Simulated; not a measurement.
# In2O3 (R-3c): V_O-V_In, q = 0, part 2 of 2

How does the lattice of In2O3 (R-3c) respond to V_O-V_In at charge 0, and which states lie at the filling edge? The model is a cell of 80 host atoms with 1 O and 1 In taken out.

Plane-wave PAW DFT, r2SCAN; relaxation and single points of a defect supercell.

So far: The structure; Relaxation, r2SCAN.

## 3. Single point on the relaxed structure

Level of this step: plane-wave PAW DFT, r2SCAN; single point of a neutral defect supercell on the structure relaxed with r2SCAN; PAW set soft_1.

The relaxed structure is kept and the sampling changed to a 2×2×2 shifted mesh. This run also reports how far each state near the gap is spread, and the spin density at the nuclei.

The sampling is now a 2×2×2 shifted mesh.

File q0_M1.point/input.yaml:

```yaml
crystal:
  checkpoint: "../q0_M1.relax.run"
  host: checkpoint
basis:
  ecutwfc: 500
  xc_grid: 2
hamiltonian:
  xc: r2scan
  pseudopotentials: { kind: paw, paw: { folder: soft_1 } }
kpoints:
  mp_grid: { grid: [2, 2, 2], shift: [0.5, 0.5, 0.5] }
magnetization:
  spin_polarized: true
  initial_magnetization: 1
  spin_locking: { lock_magnetization: hard }
scf:
  occupations: { method: fermi_dirac, width: 0.01 }
  max_iter: 100
output:
  forces: true
  eigenvalues: true
  charged_corrections:
    epsilon: [5.22, 5.22, 4.98]
    static_epsilon: [12.14, 12.14, 15.15]
    defect_position: [0.600914, 0.276766, 0.702619]
  eigenstates: { localisation: true }
  populations: true
  efg: {}
  band_densities: [{ bands: [v1, v1] }, { bands: [c1, c1] }]
  write_density: true
  write_potential: true
  volumetric_format: npy
checkpoint:
  read: "../q0_M1.relax.run"
  write: "../q0_M1.point.run"
  compress: false
  write_wavefunctions: false
  write_every: 100000
```

Started as:

```
dft run input.yaml --threads 9 --pin off --max-ram 37683MiB --backend cuda --events-out ev --progress --plain --runs-dir out
```

Numbers of over 12 decimals in the logs are rounded to 6 here.

Output:

```text
[...]
crystal.checkpoint: the structure is that of <dir>, a `relax` run, at its step 6: its result, under r2scan at a charge of 0 e; 78 atoms read, 0 with a starting moment; crystal.structure_sha256 for this input is
In: output.efg is read without spin–orbit coupling, which moves field gradients at and beside such atoms by some per cent and up to a factor of two; PAW files take it under magnetization.noncollinear and magnetization.spin_orbit
[...]
GPU FFT provider: cuFFT
GPU libraries: cuBLAS 13.8.2, cuFFT 12.4.0, cuSOLVER 12.3.4
Crystal: 78 atoms, lattice volume = 1020.616 Å³
Basis set: ecut = 500 eV, 25859 PW (Γ), exchange–correlation on 180×180×180 points (8 copies of the dense FFT grid, shifted against one another)
Bands: 421, of which v1, the nominal top of the filled ones, is band 343 counted from 1 (342 counted from 0)
Symmetry: 1 space group operations
[...]
k-points: 4 of 8 (time reversal used)
[...]
Stability of the state it starts from, as read at its close in the collinear treatment: not read, because the mixer in use, unlike msr1, does not test its closes by its own steps (another_mixer); its run was given moments
Starting moments: Σ|m| = 1 μB on 78 of 78 sites; this step starts from the density that it was given
[...]
GPU buffer pool allocated for 729000 grid points (all kernels)
[...]
SCF iter   1: F=—  HF=-200706.505683 eV  |F-HF|=—  |Δ(HF+E_count)|=         —  Δρ=1.50e-3 (↑4.04e-4 ↓1.50e-3)  dr2=3.55e-2  dr2_τ=5.46e-4  dr2_m=4.98e-3  M=1.000 μB ∫|m|=1.201 μB  β_m=1.20  ethr=5.02e-6  ⟨swp⟩=5.2  Hψ=20662  notcnv=0
[...]
spin=Collinear: Kerker preconditioning applied to the charge; magnetization (m = ρ↑ − ρ↓) channel mixes plain (no charge-response kernel on spin).
SCF iter   2: F=—  HF=-200706.510287 eV  |F-HF|=—  |Δ(HF+E_count)|=   4.60e-3  Δρ=3.68e-3 (↑5.17e-4 ↓3.68e-3)  dr2=2.74e-1  dr2_τ=2.59e-3  dr2_m=2.62e-2  M=1.000 μB ∫|m|=1.202 μB  β_m=1.20  ethr=5.02e-6  ⟨swp⟩=2.0  Hψ=6548  notcnv=0  κ⁻¹=1.0e0(r=1)
[...]
SCF iter  14: F=-200706.506826 eV  HF=-200706.506826 eV  |F-HF|=1.87e-8  |Δ(HF+E_count)|=   4.06e-8  Δρ=1.03e-6 (↑1.03e-6 ↓1.02e-6)  dr2=3.58e-8  dr2_τ=4.13e-10  dr2_m=2.73e-10  M=1.000 μB ∫|m|=1.191 μB  ethr=1.46e-11  ⟨swp⟩=10.5  Hψ=22034  notcnv=0
SCF 1 converged in 14 iterations: F = -200706.506826 eV  dr2 = 3.58e-8
[...]
this state was not tested for a lower state beside it, because the mixer in use, unlike msr1, does not test its closes by its own steps (another_mixer; see scf.mixing.algorithm and scf.lower_state_search)
SCF converged after 14 iterations
Magnetization: 1.0000 μB (343.0000 up, 342.0000 down)
Absolute magnetization: 1.1942 μB (∫|ρ↑−ρ↓|, with the PAW one-centre terms)
[...]
Per-site moments (μB) at R_I (Å): [(0.00020254, 0.868491), (9.841388684675415e-5, 0.843491), (-0.000135666, 0.876323), [... 75 left out ...]
Free energy (F): -200706.506826 eV
[...]
Internal energy: -200706.501391 eV  (E = F + TS)
E sigma→0 (E₀):  -200706.504108 eV
Entropy (-TS):   -0.005435 eV (-0.070 meV/atom)
Fermi energy:    8.525300 (↑ 9.211947, ↓ 8.525300) eV
[...]
--- Forces (eV/Å), atoms counted from 1 ---
  atom   1  In     0.00543713     0.02292158    -0.00615650
  atom   2  In    -0.01329847     0.00872902     0.00899989
  [... 3 atoms left out ...]
  atom   6  O     -0.01358673     0.00702254     0.00021194
  [... 4 atoms left out ...]
  atom  11  In    -0.00139941    -0.01077991     0.01581812
  atom  12  In    -0.00253037    -0.01260221    -0.00806143
  [... 5 atoms left out ...]
  atom  18  O      0.00830939     0.02487150    -0.00190378
  [... 31 atoms left out ...]
  atom  50  O      0.01442318    -0.02944071    -0.00433881
  [... 3 atoms left out ...]
  atom  54  O     -0.01338614    -0.01207493     0.00169171
  atom  55  O     -0.00828720    -0.01471209     0.00680595
  [... 1 atom left out ...]
  atom  57  O     -0.01969012    -0.00170572     0.00638121
  atom  58  O      0.01039897    -0.01298244     0.01739763
  [... 13 atoms left out ...]
  atom  72  In     0.00689754    -0.00456176    -0.01057694
  [... 6 atoms left out ...]
  max |Σ_I F_I| component: 3.87e-4 eV/Å
--- PAW observables at the nuclei: V_zz in 10²¹ V/m², potentials from the cell's mean, atoms counted from 1 ---
  [... 10 lines on atoms farther from the defect left out ...]
  atom   6  O  V_zz =    -4.322519   η = 0.3069   by run symmetry: allowed
            electrostatic potential = -626.622824 V   contact ρ = 2156.704502 e/Å³   contact ρ_s (e/Å³): all electrons -0.013972, valence -0.014846
  [... 8 lines on atoms farther from the defect left out ...]
  atom  11  In V_zz =   +12.730229   η = 0.5033   by run symmetry: allowed
[...]
atom  12  In V_zz =   +10.868863   η = 0.3829   by run symmetry: allowed
[...]
atom  18  O  V_zz =    -7.593016   η = 0.8181   by run symmetry: allowed
[...]
atom  50  O  V_zz =    -6.769410   η = 0.5251   by run symmetry: allowed
[...]
atom  54  O  V_zz =    -5.862296   η = 0.9831   by run symmetry: allowed
[...]
atom  55  O  V_zz =    -5.394129   η = 0.8736   by run symmetry: allowed
[...]
atom  57  O  V_zz =    -3.730304   η = 0.6444   by run symmetry: allowed
[...]
atom  58  O  V_zz =    -4.844700   η = 0.8405   by run symmetry: allowed
[...]
atom  72  In V_zz =   +16.527098   η = 0.2903   by run symmetry: allowed
[...]
--- Band table (eV; the first three rows and the last of 8) ---
[...]
[... further k-points left out ...]
--- Löwdin populations: 78 sites ---
  site symbol       q [e]    m [muB]
     0     In     11.7445    -0.0010
     1     In     11.7452    -0.0007
  [... 3 atoms left out ...]
     5      O      6.7743    -0.0007
  [... 4 atoms left out ...]
    10     In     11.7449    -0.0015
    11     In     11.7595    -0.0007
  [... 5 atoms left out ...]
    17      O      6.7800     0.0223
  [... 31 atoms left out ...]
    49      O      6.7922     0.0149
  [... 3 atoms left out ...]
    53      O      6.6494     0.4070
    54      O      6.6577     0.3839
  [... 1 atom left out ...]
    56      O      6.7750     0.0016
    57      O      6.7792     0.0036
  [... 13 atoms left out ...]
    71     In     11.7464    -0.0009
  [... 6 atoms left out ...]
  spilling = 0.003721 (of n_electrons = 685.000000)
--- Band densities, each state counted as filled ---
  window                                       electrons  max residual (eV)  cut levels
  bands: [v1, v1]                    1.000000 + 1.000000             1.6e-4           0
  bands: [c1, c1]                    1.000000 + 1.000000             4.9e-4           0
```

Run time: 32 s. Hardware: 1 × NVIDIA H100 80GB HBM3 with 9 threads of AMD EPYC 7R13 (Zen 3), shared host; peak memory 3.3 GiB.

The column dr2 measures how far the density is from self-consistency, as an energy; F and HF (Harris–Foulkes) agree once it is small.

Under r2SCAN at a 2×2×2 shifted mesh the largest force component on this structure is 0.09 eV/Å.

From eigenstates.tsv, first k-point; energies on the run's zero. The participation number counts the atoms that a state is spread over, of 78; bands count from 0.

```
spin  band  energy (eV)  occupation  participation  largest share on  share
down   336        8.086        1.00           23.1               O54   0.10
down   337        8.111        1.00           16.4               O50   0.19
down   338        8.143        1.00           16.1               O77   0.16
down   339        8.241        1.00            5.9               O18   0.32
down   340        8.277        1.00            6.7               O77   0.33
down   341        8.402        1.00            6.7               O55   0.24
down   342        8.652        0.00            4.1               O55   0.34
down   343       10.183        0.00           65.0              In72   0.05
down   344       11.780        0.00           27.8              In72   0.14
down   345       12.490        0.00           33.2              In72   0.13
down   346       12.998        0.00           26.8              In72   0.09
  up   337        8.016        1.00           33.3               O47   0.07
  up   338        8.063        1.00           16.2               O50   0.16
  up   339        8.097        1.00           15.1               O50   0.16
  up   340        8.120        1.00           13.7               O77   0.17
  up   341        8.211        1.00            6.4               O18   0.28
  up   342        8.251        1.00            3.9               O77   0.49
  up   343       10.166        0.00           65.4              In72   0.05
  up   344       11.774        0.00           27.9              In72   0.14
  up   345       12.470        0.00           33.5              In72   0.13
  up   346       12.987        0.00           26.9              In72   0.10
  up   347       13.393        0.00           54.0              In24   0.05
```

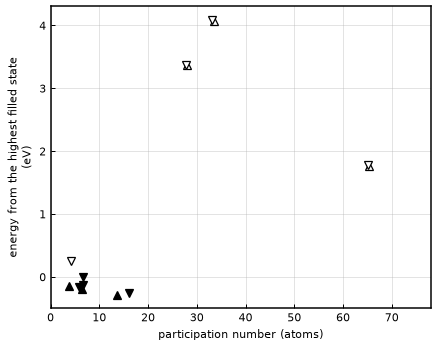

States next to the filling edge at the first k-point: energy against spread. Filled marks are occupied, open marks empty; triangles up and down are the spins.

Valence electrons by atom (Löwdin), nearest atoms first, with the excess over far atoms of the same element, which can also hold differences between inequivalent host sites (the log counts sites from 0):

```csv
atom,distance from the centre (Å),electrons,excess
O18,2.53,6.780,-0.004
O50,2.57,6.792,0.008
In11,2.68,11.745,0.004
O54,2.77,6.649,-0.135
O55,2.77,6.658,-0.126
In72,2.97,11.746,0.005
O6,3.04,6.774,-0.010
In12,3.22,11.760,0.018
```

The largest moments in the atoms' spheres: O54 0.35, O55 0.33, O5 0.07, O64 0.06, O18 0.02, O77 0.02 μB.

Isotropic hyperfine couplings from the contact spin densities (Fermi contact term with core polarisation, no dipolar part), the largest:

```csv
atom,isotope,distance from the centre (Å),contact spin density (e/Å³),A (MHz)
In42,115In,3.99,-0.951,-138.9
In70,115In,4.51,-0.864,-126.1
In24,115In,5.63,-0.817,-119.3
In44,115In,3.46,-0.750,-109.4
In14,115In,4.28,-0.717,-104.7
In69,115In,4.08,-0.528,-77.0
In41,115In,3.48,-0.518,-75.7
O54,17O,2.77,0.373,-33.5
O55,17O,2.77,0.348,-31.3
In3,115In,5.06,-0.146,-21.3
```

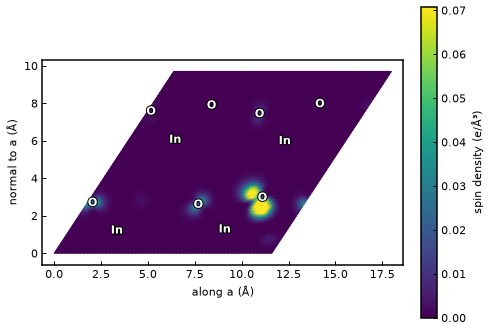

Spin density in the ac plane at fractional y = 0.277, through the centre, with atoms of In and O within 0.45 Å of it.

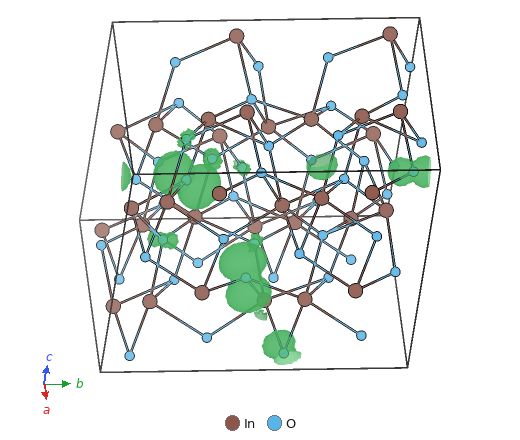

Surface of spin density = 0.021 e/Å³, which holds about 70 % of the integral of its size.

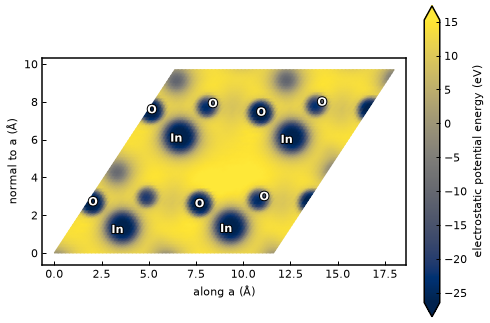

Electrostatic potential energy in the ac plane at fractional y = 0.277, through the centre, with atoms of In and O within 0.45 Å of it. With pseudopotentials it is smooth inside the atoms' cores, unlike the true potential.

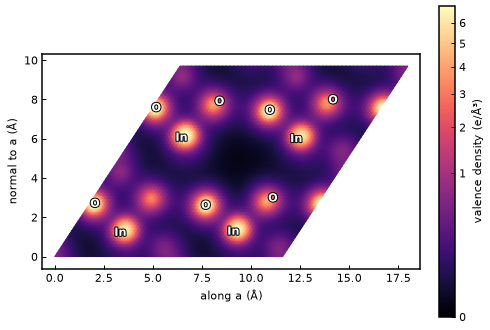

Valence density in the ac plane at fractional y = 0.277, through the centre, with atoms of In and O within 0.45 Å of it. It is the smooth field of the valence electrons, not physical close to the nuclei. The colour scale is stretched toward low values.

From the caveats of place-levels on the r2SCAN run of this state at a 2×2×2 shifted mesh, each cut to its opening words:

- charge 0 (1 μB): the far atoms show a dipole or second moment of the defect's charge, for which the correction takes or leaves out 0.204 eV: further moments aren't read, and [...]
- charge 0 (1 μB): its displacements don't fall off away from the defect: farther atoms stand 0.047 Å off the host's places
- charge 0 (1 μB): flagged: stability check not made

## 4. What came out

```json
{
 "charge": "0",
 "total moment": "1.00 μB, locked in the input",
 "energy gained in the first finished relaxation of this state as set up": "3.24 eV, from the randomly displaced start",
 "largest displacement from the ideal sites": "0.23 Å",
 "atoms nearest to the centre": "O 2.53, O 2.57, In 2.68, O 2.77, O 2.77, In 2.97 Å",
 "states at the filling edge": "filled in part",
 "largest moment in an atom's sphere": "0.35 μB on O54; 1 other comes within a tenth of that"
}
```

What this shows: At charge 0 the cell relaxes by 3.24 eV from its start (a figure that depends in part on that start) in its first finished relaxation; after the last one (r2SCAN) atoms stand up to 0.23 Å from the ideal sites. place-levels (r2SCAN) holds charge 0 at 1 μB, and puts (+1/0) at 0.43 eV and (0/−1) at 0.69 eV above the valence top, with a gap of 1.80 eV. The energy fell by 3.236 eV from the randomly displaced start; against the sites as typed, In53 ends farthest off, by 0.23 Å. Under r2SCAN at a 2×2×2 shifted mesh, some levels at the filling edge are filled in part, under a smearing of 0.01 eV. Limits: r2SCAN makes the gap too small and tends to spread out bound carriers; spin–orbit coupling, which can matter with heavy atoms, is left out.

[Logs are printed without paths, hosts, clocks, repeated set-up lines and the standing remarks that a program may print on its own settings, such as how far it seeks lower states.]

[Hosts, paths, dates, database ids (printed as entryN), source tags and the programs' standing remarks are cut or masked in the printed files.]

[A defect's name tells the site on which it was built; relaxed atoms can leave that site.]

[For some hosts the program warned that the k-mesh of the response run may be too coarse for force constants and the static dielectric constant; such warnings are not shown here.]
